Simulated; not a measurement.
# N on a SiC(100) slab cut from the P6_3mc phase: a line through a two-coordinate scan

How does the energy of N on a SiC(100) slab cut from the P6_3mc phase (8 atoms of substrate and one adsorbate in a 1 × 1 cell) vary with height of N9 above the plane of C8, at position of N9 along the diagonal of the surface cell, from above C8 = 1.47 Å?

Computed with an electronic-structure code (DFT LDA, scalar-relativistic, plane waves, PAW, unless a step's input says otherwise).

11 further runs of the same task are left out: 1 that didn't finish, 10 set aside as unsound or not needed.

## Step 1: The starting structure

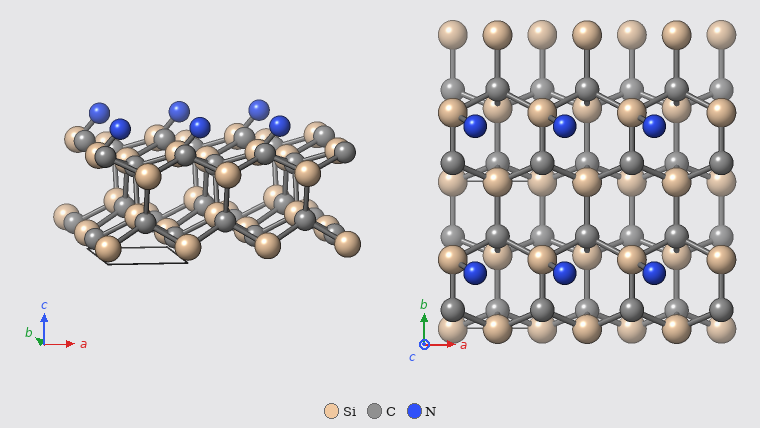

Start, viewed from the side (left, normal up) and from above (right); silicon light orange, carbon grey, nitrogen blue; 3×2 surface cells, with atoms on the cell's edges repeated; the outline under the slab is one cell, and the vacuum is left out.

Structure file:

```cif
data_structure
_symmetry_space_group_name_H-M 'P1'
_symmetry_Int_Tables_number 1
_cell_length_a 3.0563
_cell_length_b 5.0163
_cell_length_c 20.4250
_cell_angle_alpha 90.000
_cell_angle_beta 90.000
_cell_angle_gamma 90.000
_cell_volume 313.15
loop_
_atom_site_label
_atom_site_type_symbol
_atom_site_symmetry_multiplicity
_atom_site_Wyckoff_symbol
_atom_site_fract_x
_atom_site_fract_y
_atom_site_fract_z
_atom_site_occupancy
Si1 Si 1 a 0.00000 0.99540 0.19584 1
C1 C 1 a 0.00000 0.61960 0.19584 1
Si2 Si 1 a 0.50000 0.49540 0.23903 1
C2 C 1 a 0.50000 0.11960 0.23903 1
Si3 Si 1 a 0.50000 0.99334 0.32923 1
C3 C 1 a 0.50000 0.62452 0.32946 1
Si4 Si 1 a 0.00000 0.46574 0.35623 1
C4 C 1 a 0.00000 0.12364 0.36353 1
N1 N 1 a 0.25000 0.37364 0.40710 1
```

This is the geometry of the first run shown, built on a cell relaxed beforehand with the same method.

## Step 2: What is varied

Atoms count from 1 in the order of the input.

N is moved along a line over the surface and along the normal, above a rigid substrate.

- position of N9 along the diagonal of the surface cell, from above C8: 8 values from 0.00 to 5.14 Å, periodic
- height of N9 above the plane of C8: 8 values from 0.15 to 3.23 Å

Nothing else is relaxed. Points are written as (first, second).

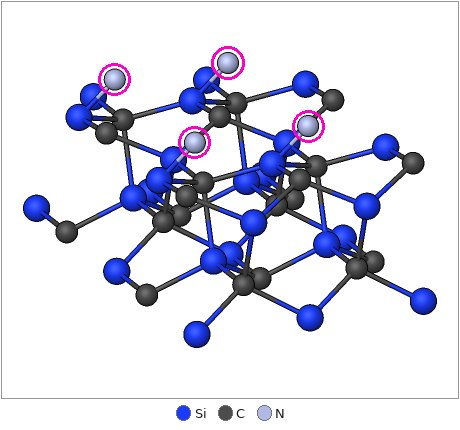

The geometry at (1.47 Å, 0.89 Å). Rings mark the moved atoms.

## Step 3: The run at (1.47 Å, 0.89 Å)

The cell repeats along c, and a dipole correction in the vacuum removes the field between the copies.

File input.yaml:

```yaml
crystal:
  lattice:
    - [3.0563072972, 0.0, 0.0]
    - [0.0, 5.0163291782, 0.0]
    - [0.0, 0.0, 20.4250251279]
  atoms:
    - { symbol: Si, position: [0.0, 0.9953970936, 0.1958381924] }
    - { symbol: C, position: [0.0, 0.6196029064, 0.1958381924] }
    - { symbol: Si, position: [0.5, 0.4953970936, 0.2390342185] }
    - { symbol: C, position: [0.5, 0.1196029064, 0.2390342185] }
    - { symbol: Si, position: [0.5, 0.9933394627, 0.3292347769] }
    - { symbol: C, position: [0.5, 0.6245248131, 0.3294620292] }
    - { symbol: Si, position: [0.0, 0.4657447869, 0.3562293512] }
    - { symbol: C, position: [0.0, 0.1236384371, 0.3635258748] }
    - { symbol: "N", position: [0.25, 0.3736384371, 0.4070998726], spin: 3.0 }
basis:
  ecutwfc: 420
kpoints:
  mp_grid: { grid: [9, 6, 1] }
hamiltonian:
  xc: lda
  pseudopotentials: { kind: paw, paw: { folder: soft_1 } }
scf:
  occupations: { method: gaussian, width: 0.05 }
output:
  forces: true
  eigenvalues: true
  populations: true
magnetization:
  spin_polarized: true
efield:
  axis: 3
  dipole_correction: true
  ramp_width: 0.04
```

The run is started by

```sh
dft run input.yaml --threads 1 --pin off --max-ram 3072MiB --backend cpu --events-out ev --progress --plain --runs-dir out
```

The program printed:

```text
Warning: <dir> the record states the generating functional pbe (its physics header spells it `PBE`), which answers neither for hamiltonian.xc's functional nor for the lda family's — results may be inconsistent (PPs are generated against a specific XC)
Warning: <dir> the record states the generating functional pbe (its physics header spells it `PBE`), which answers neither for hamiltonian.xc's functional nor for the lda family's — results may be inconsistent (PPs are generated against a specific XC)
Warning: <dir> the record states the generating functional pbe (its physics header spells it `PBE`), which answers neither for hamiltonian.xc's functional nor for the lda family's — results may be inconsistent (PPs are generated against a specific XC)
Warning: RAYON_NUM_THREADS=1 ignored (pool sized by the plan → 1); use --threads N
Engine: dft, x86_64-unknown-linux-gnu
Pseudopotentials: kind: paw
Pseudopotential: Si, paw, valence charge 4, recommended cutoff 420 eV (normal), <dir>
Pseudopotential: C, paw, valence charge 4, recommended cutoff 420 eV (normal), <dir>
Pseudopotential: N, paw, valence charge 5, recommended cutoff 420 eV (normal), <dir>
Functional definition: SPW92
  exchange = slater_x
  correlation = pw_c
Crystal: 9 atoms, lattice volume = 313.145 Å³
Basis set: ecut = 420 eV, 6091 PW (Γ)
Bands: 29, of which v1, the nominal top of the filled ones, is band 19 counted from 1 (18 counted from 0)
Symmetry: 1 space group operations
k-points: 28 of 54 (time reversal used)
Non-local potential: Si, projectors of the file, l = 0: 2, l = 1: 2, l = 2: 1
Non-local potential: C, projectors of the file, l = 0: 2, l = 1: 2, l = 2: 1
Non-local potential: N, projectors of the file, l = 0: 2, l = 1: 2, l = 2: 1
PAW form: soft (Blöchl's): semilocal exchange-correlation on the pseudo side does not see the compensation charge
PAW frozen core: Si, regenerated for the run's functional, and the local potential with it (the file was generated under x = pbe(κ = 0.804, μ = 0.2195149727645171), c = pbe(β = 0.06672455060314922))
PAW frozen core: C, regenerated for the run's functional, and the local potential with it (the file was generated under x = pbe(κ = 0.804, μ = 0.2195149727645171), c = pbe(β = 0.06672455060314922))
PAW frozen core: N, regenerated for the run's functional, and the local potential with it (the file was generated under x = pbe(κ = 0.804, μ = 0.2195149727645171), c = pbe(β = 0.06672455060314922))
PAW one-centre angular grid: Si, 110 points (default); XC on 64 Gauss nodes
PAW one-centre angular grid: C, 110 points (default); XC on 64 Gauss nodes
PAW one-centre angular grid: N, 110 points (default); XC on 64 Gauss nodes
Initial density: superposition of atomic densities (neutral atoms: chi_scale 0, normalization atom)
Starting moments: Σ|m| = 3 μB on 1 of 9 sites
Initial wavefunctions: pseudopotential atomic-orbital guess
Functional: x = slater, c = lda
SCF iter   1: F=—  HF=-3778.317673 eV  |F-HF|=—  |Δ(HF+E_count)|=         —  Δρ=5.79e-2 (↑4.45e-2 ↓5.79e-2)  dr2=3.11e1  dr2_m=2.26e0  M=0.997 μB ∫|m|=1.346 μB  β_m=0.30  ethr=3.10e-3  p=-0.000 e·Å  D=-5.91e-7 V/Å  ΔV_dip=0.00 eV  dr2_dipole=6.50e-1  V_vac-E_F(+/−)=9.62/9.62 eV  ⟨swp⟩=9.9  Hψ=12323  notcnv=0  defer=42
efield: sawtooth ramp at fractional position 0.7815 (placed from the atoms, in the widest stretch of the axis that holds none; the zero of the levels goes with the place), width 0.0400; the density the first Hamiltonian is built on has a dipole p = -0.000 e·Å; the dipole correction subtracts the counter field D = -5.91e-7 V/Å, which shifts the + side's vacuum level by +0.00 eV against the − side's; the planar-averaged density in the ramp window peaks in size at 1.0e-6 e/Å³
preconditioner: auto → Resta (q_TF=auto, 1.911 Å⁻¹)  ε∞=2.1  [insulator: Δε(μ)=0.124 eV  Ē_g=12.272 eV  σ=0.050 eV  W_gap=0.92  n_scr=30 (ndim 8)  ℏωp=12.6 eV  f_vac=0.614  D(μ)=0.18/eV (n_scr^D=2)  ε∞_Penn≈2.1  vacuum switching on, ρ_ref=1.1e-2 e/Å³]
spin=Collinear: Resta preconditioning applied to the charge; magnetization (m = ρ↑ − ρ↓) channel mixes plain (no charge-response kernel on spin).
SCF iter   2: F=—  HF=-3771.328425 eV  |F-HF|=—  |Δ(HF+E_count)|=    6.99e0  Δρ=3.02e-2 (↑2.59e-2 ↓3.02e-2)  dr2=5.30e0  dr2_m=1.17e0  M=1.000 μB ∫|m|=1.248 μB  β_m=0.30  ethr=3.10e-3  p=-0.234 e·Å  D=-1.35e-1 V/Å  ΔV_dip=2.76 eV  dr2_dipole=1.39e-1  V_vac-E_F(+/−)=8.73/5.97 eV  ⟨swp⟩=5.4  Hψ=4839  notcnv=0  defer=314  κ⁻¹=1.0e0(r=1)
SCF iter   3: F=—  HF=-3770.338387 eV  |F-HF|=—  |Δ(HF+E_count)|=   9.90e-1  Δρ=2.39e-2 (↑1.66e-2 ↓2.39e-2)  dr2=1.70e0  dr2_m=8.51e-1  M=0.974 μB ∫|m|=1.173 μB  β_m=0.30  ethr=3.10e-3  p=-0.101 e·Å  D=-5.82e-2 V/Å  ΔV_dip=1.19 eV  dr2_dipole=1.34e-1  V_vac-E_F(+/−)=7.11/5.92 eV  ⟨swp⟩=3.4  Hψ=3326  notcnv=0  defer=306  κ⁻¹=2.7e-1(r=2)
SCF iter   4: F=—  HF=-3770.321017 eV  |F-HF|=—  |Δ(HF+E_count)|=   1.74e-2  Δρ=1.42e-2 (↑1.42e-2 ↓1.33e-2)  dr2=5.51e-1  dr2_m=4.17e-1  M=1.000 μB ∫|m|=1.145 μB  β_m=0.30  ethr=3.10e-3  p=-0.170 e·Å  D=-9.84e-2 V/Å  ΔV_dip=2.01 eV  dr2_dipole=8.51e-2  V_vac-E_F(+/−)=7.31/5.30 eV  ⟨swp⟩=3.5  Hψ=2706  notcnv=0  defer=300  κ⁻¹=1.8e-2(r=3)
SCF iter   5: F=—  HF=-3770.334419 eV  |F-HF|=—  |Δ(HF+E_count)|=   1.34e-2  Δρ=1.02e-2 (↑1.00e-2 ↓1.02e-2)  dr2=2.06e-1  dr2_m=2.70e-1  M=1.000 μB ∫|m|=1.120 μB  β_m=0.30  ethr=1.49e-3  p=-0.089 e·Å  D=-5.14e-2 V/Å  ΔV_dip=1.05 eV  dr2_dipole=4.88e-2  V_vac-E_F(+/−)=6.63/5.58 eV  ⟨swp⟩=4.1  Hψ=2861  notcnv=0  defer=306  κ⁻¹=3.2e-3(r=4)
SCF iter   6: F=—  HF=-3770.379886 eV  |F-HF|=—  |Δ(HF+E_count)|=   4.55e-2  Δρ=7.69e-3 (↑7.69e-3 ↓7.45e-3)  dr2=2.81e-2  dr2_m=1.53e-1  M=1.000 μB ∫|m|=1.097 μB  β_m=0.30  ethr=5.58e-4  p=-0.123 e·Å  D=-7.12e-2 V/Å  ΔV_dip=1.45 eV  dr2_dipole=3.35e-4  V_vac-E_F(+/−)=6.75/5.29 eV  ⟨swp⟩=3.2  Hψ=2190  notcnv=0  defer=308  κ⁻¹=1.1e-3(r=5)
SCF iter   7: F=—  HF=-3770.413697 eV  |F-HF|=—  |Δ(HF+E_count)|=   3.38e-2  Δρ=5.75e-3 (↑5.75e-3 ↓5.33e-3)  dr2=5.09e-3  dr2_m=8.75e-2  M=1.000 μB ∫|m|=1.080 μB  β_m=1.20  ethr=7.58e-5  p=-0.132 e·Å  D=-7.64e-2 V/Å  ΔV_dip=1.56 eV  dr2_dipole=1.07e-3  V_vac-E_F(+/−)=6.77/5.21 eV  ⟨swp⟩=2.4  Hψ=2695  notcnv=0  defer=307
Mixer restart at iter 7: flushing history
spin-set hold released at iteration 7 (site moments contracting): the magnetisation degrees of freedom join the quasi-Newton model from the next iteration; the mixer history was flushed
SCF iter   8: F=—  HF=-3770.461792 eV  |F-HF|=—  |Δ(HF+E_count)|=   4.81e-2  Δρ=1.72e-3 (↑5.97e-4 ↓1.72e-3)  dr2=3.45e-2  dr2_m=2.59e-3  M=1.000 μB ∫|m|=1.040 μB  β_m=1.20  ethr=1.37e-5  p=-0.123 e·Å  D=-7.11e-2 V/Å  ΔV_dip=1.45 eV  dr2_dipole=8.85e-3  V_vac-E_F(+/−)=6.76/5.30 eV  ⟨swp⟩=3.4  Hψ=3808  notcnv=0  defer=305  κ⁻¹=1.0e0(r=1)
density mixer auto → broyden: gapped, with many states about μ (density of states about μ 0.72 of a free-electron gas's, 30 screened modes)
SCF iter   9: F=—  HF=-3770.463025 eV  |F-HF|=—  |Δ(HF+E_count)|=   1.23e-3  Δρ=7.03e-4 (↑7.03e-4 ↓4.66e-4)  dr2=1.16e-2  dr2_m=2.16e-4  M=1.000 μB ∫|m|=1.033 μB  β_m=1.20  ethr=1.37e-5  p=-0.141 e·Å  D=-8.15e-2 V/Å  ΔV_dip=1.66 eV  dr2_dipole=3.01e-3  V_vac-E_F(+/−)=6.86/5.20 eV  ⟨swp⟩=2.5  Hψ=2608  notcnv=0  defer=304  κ⁻¹=2.1e-1(r=2)
[... 10 lines left out ...]
iter 18 met the thresholds in force, and the SCF goes on: an eigenvalue changes by 3.60 meV, over its tolerance of 1.00 meV (output.eigenvalues, Limitations)
SCF iter  18: F=-3770.470482 eV  HF=-3770.470482 eV  |F-HF|=4.75e-9  |Δ(HF+E_count)|=   1.27e-8  Δρ=2.36e-7 (↑2.36e-7 ↓2.31e-7)  dr2=3.93e-10  dr2_m=4.31e-12  M=1.000 μB ∫|m|=1.023 μB  β_m=1.00  ethr=5.05e-12  p=-0.137 e·Å  D=-7.92e-2 V/Å  ΔV_dip=1.62 eV  dr2_dipole=1.69e-12  V_vac-E_F(+/−)=6.85/5.23 eV  ⟨swp⟩=1.2  Hψ=4255  notcnv=0
Mixer restart at iter 18: flushing history
iter 19 met the thresholds in force, and the SCF goes on: an eigenvalue changes by 2.36 meV, over its tolerance of 1.00 meV (output.eigenvalues, Limitations)
SCF iter  19: F=-3770.470482 eV  HF=-3770.470482 eV  |F-HF|=4.74e-10  |Δ(HF+E_count)|=   5.03e-9  Δρ=2.13e-7 (↑8.79e-8 ↓2.13e-7)  dr2=4.75e-10  dr2_m=3.12e-11  M=1.000 μB ∫|m|=1.023 μB  β_m=1.00  ethr=1.06e-12  p=-0.137 e·Å  D=-7.92e-2 V/Å  ΔV_dip=1.62 eV  dr2_dipole=7.12e-11  V_vac-E_F(+/−)=6.85/5.23 eV  ⟨swp⟩=1.0  Hψ=4841  notcnv=0  κ⁻¹=1.0e0(r=1)
iter 20 met the thresholds in force, and the SCF goes on: an eigenvalue changes by 9.59 meV, over its tolerance of 1.00 meV (output.eigenvalues, Limitations)
SCF iter  20: F=-3770.470482 eV  HF=-3770.470482 eV  |F-HF|=1.19e-8  |Δ(HF+E_count)|=  7.00e-10  Δρ=3.89e-7 (↑2.86e-7 ↓3.89e-7)  dr2=9.21e-9  dr2_m=3.88e-11  M=1.000 μB ∫|m|=1.023 μB  β_m=1.00  ethr=1.06e-12  p=-0.137 e·Å  D=-7.92e-2 V/Å  ΔV_dip=1.62 eV  dr2_dipole=2.96e-9  V_vac-E_F(+/−)=6.85/5.23 eV  ⟨swp⟩=1.0  Hψ=4422  notcnv=0  κ⁻¹=4.0e-2(r=2)
iter 21 met the thresholds in force, and the SCF goes on: an eigenvalue changes by 1.15 meV, over its tolerance of 1.00 meV (output.eigenvalues, Limitations)
SCF iter  21: F=-3770.470482 eV  HF=-3770.470482 eV  |F-HF|=1.99e-10  |Δ(HF+E_count)|=  7.31e-10  Δρ=8.56e-8 (↑8.56e-8 ↓7.52e-8)  dr2=1.76e-10  dr2_m=1.04e-11  M=1.000 μB ∫|m|=1.023 μB  β_m=1.00  ethr=1.06e-12  p=-0.137 e·Å  D=-7.92e-2 V/Å  ΔV_dip=1.62 eV  dr2_dipole=4.21e-11  V_vac-E_F(+/−)=6.85/5.23 eV  ⟨swp⟩=1.0  Hψ=4162  notcnv=0  κ⁻¹=2.6e-3(r=3)
SCF iter  22: F=-3770.470482 eV  HF=-3770.470482 eV  |F-HF|=2.00e-11  |Δ(HF+E_count)|=  1.91e-11  Δρ=5.90e-8 (↑3.17e-8 ↓5.90e-8)  dr2=4.12e-11  dr2_m=2.70e-12  M=1.000 μB ∫|m|=1.023 μB  ethr=1.00e-12  p=-0.137 e·Å  D=-7.92e-2 V/Å  ΔV_dip=1.62 eV  dr2_dipole=2.37e-12  V_vac-E_F(+/−)=6.85/5.23 eV  ⟨swp⟩=1.0  Hψ=3932  notcnv=0
SCF 1 converged in 22 iterations: F = -3770.470482 eV  dr2 = 4.12e-11
this state was not tested for a lower state beside it, because the mixer in use, unlike msr1, does not test its closes by its own steps (another_mixer; see scf.mixing.algorithm and scf.lower_state_search)
SCF converged after 22 iterations
an eigenvalue changed by more than its tolerance at an iteration that met the thresholds in force, so the SCF went on 5 times, its first undamped step at iteration 18: the last check found none over its tolerance
Magnetization: 0.9999 μB (19.0000 up, 18.0000 down)
Absolute magnetization: 1.0233 μB (∫|ρ↑−ρ↓|, with the PAW one-centre terms)
Spin contamination: 0.0035 ħ² per cell (⟨S²⟩ above its minimum at these occupations)
Per-site moments (μB) at R_I (Å): [(0.016820168695591206, 0.7719231606960638), (0.03907562503850043, 0.7719231606960638), (0.003079654229926907, 0.7719231606960638), (0.008984906083754773, 0.7719231606960638), (0.014805140389711046, 0.743991673239543), (0.1081664899822491, 0.7457654070503827), (0.010149382831100565, 0.5651215786178138), (0.037858710794162365, 0.7083281792209669), (0.256635614747545, 0.5651215786178138)]
Free energy (F): -3770.470482 eV
Harris-Foulkes:  -3770.470482 eV  (|F-HF|=2.00e-11)
Internal energy: -3770.470475 eV  (E = F + TS)
E sigma→0 (E₀):  -3770.470479 eV
Entropy (-TS):   -0.000007 eV (-0.001 meV/atom)
Fermi energy:    -1.592676 eV
Dipole field:    D = -0.079238 V/Å  (p = -0.137126 e·Å, saw-weighted, corrected)
Work function:   Φ+ = 6.8525 eV   Φ− = 5.2340 eV
Levels:          The Fermi level and band energies are counted from a zero that moves with the ramp; work functions are not
--- Per-component energies (eV) ---
  E_band       = -299.277313
  E_kinetic    = 663.469564
  E_local      = -15290.972656  (includes V_loc(G=0)·N_el)
  E_nonlocal   = 235.338815
  E_hartree    = 7332.004020
  E_xc         = -476.181716
  E_vxc        = -506.398859  (∫ρ·V_xc dr)
  E_paw        = -2429.841779  (= ΣΔE_a)
  E_vpaw       = -64.530329  (= ΣTr[D̂ρ^β])
  E_aug_tail   = 0.001039  (compensation charges beyond the density's cutoff)
  E_efield     = 0.005433  (sawtooth field / dipole correction)
  E_vefield    = -0.193167  (∫n·V_field dr)
  E_ewald      = 6195.038108
  E_core_change = 0.668697  (= ΣΔE_core)
  E_smearing   = -0.000007  (= −TS)
  E_closure    = -0.000000  (closes the sum)
  Σ components = -3770.470482   (vs F -3770.470482, Δ=0.00e0)
--- Forces (eV/Å), atoms counted from 1 ---
  atom   1  Si    -0.01183830    -2.03067470     1.87575295
  atom   2  C     -0.07289080     1.21491257     1.37483755
  atom   3  Si     0.01172299     0.91321571    -2.20879862
  atom   4  C      0.13148683     0.29716554    -0.85345893
  atom   5  Si    -0.29544614    -0.81332513    -0.36517270
  atom   6  C      1.10220824     1.10519805    -2.98218456
  atom   7  Si   -12.82277985    10.45849064   -15.43580692
  atom   8  C      2.19742650    -0.88540070     0.87084536
  atom   9  N      9.76011869   -10.25956586    17.72426273
  max |Σ_I F_I| component: 2.77e-4 eV/Å
--- Band table (eV; the first three rows and the last of 56) ---
  k-point 0 ↑: bands = ["-19.9656", "-16.4444", "-14.2445", "-13.8072", "-12.0930", "-10.4237", "-8.4798", "-7.8214", "-7.3284", "-6.0401", "-5.0050", "-4.5582", "-4.2058", "-3.8965", "-3.3069", "-3.0820", "-2.2870", "-2.0577", "-1.7930", "-0.3356", "1.1376", "2.2232", "2.5979", "3.0264", "3.6879", "4.5090", "4.6909", "4.7575", "5.0188"]
  k-point 1 ↑: bands = ["-19.9356", "-16.3628", "-14.6083", "-13.7059", "-12.3987", "-9.8270", "-8.6422", "-7.5866", "-6.9899", "-5.9617", "-5.1962", "-4.7481", "-4.2095", "-3.9028", "-3.3433", "-2.9581", "-2.3986", "-2.2090", "-1.9520", "-0.4495", "1.1545", "2.1173", "2.4959", "3.1699", "3.7707", "4.4836", "4.7527", "4.8441", "5.2405"]
  k-point 2 ↑: bands = ["-19.8728", "-16.1574", "-15.1024", "-13.8694", "-12.6327", "-9.1167", "-8.5200", "-6.9569", "-6.4528", "-5.8762", "-5.5958", "-4.9342", "-4.3373", "-3.9572", "-3.5712", "-2.9751", "-2.7108", "-2.5070", "-1.9825", "-0.8125", "1.2110", "2.2198", "2.6519", "3.3899", "3.9826", "4.1669", "4.5021", "5.1331", "5.2303"]
  k-point 27 ↓: bands = ["-18.4714", "-14.5660", "-13.2005", "-12.3565", "-12.0689", "-9.8905", "-9.2837", "-8.8887", "-7.9092", "-7.6358", "-6.9032", "-6.2604", "-5.4629", "-4.9992", "-4.5804", "-3.5967", "-3.1034", "-2.5841", "-1.2516", "-0.5518", "1.1551", "2.1680", "2.6113", "3.4586", "4.2361", "4.8343", "5.5971", "5.8285", "6.1565"]
--- Löwdin populations: 9 sites ---
  site symbol       q [e]    m [muB]
     0     Si      3.1177     0.0755
     1      C      4.7929     0.0688
     2     Si      3.0366     0.0008
     3      C      4.8853     0.0114
     4     Si      2.9275     0.0379
     5      C      4.8803     0.1870
     6     Si      2.6986     0.0108
     7      C      4.6488     0.0709
     8      N      5.4756     0.5058
  spilling = 0.014508 (of n_electrons = 37.000000)
```

Run time: 98 s. Hardware: 1 thread of Intel Xeon Platinum 8488C (Sapphire Rapids), shared host; peak memory 0.72 GiB.

Read from this run: gap on the mesh 0.23 eV (a mesh can miss band crossings, so it may be none); dipole along +c -0.137 e·Å per cell.

[end of part 1 of 4]
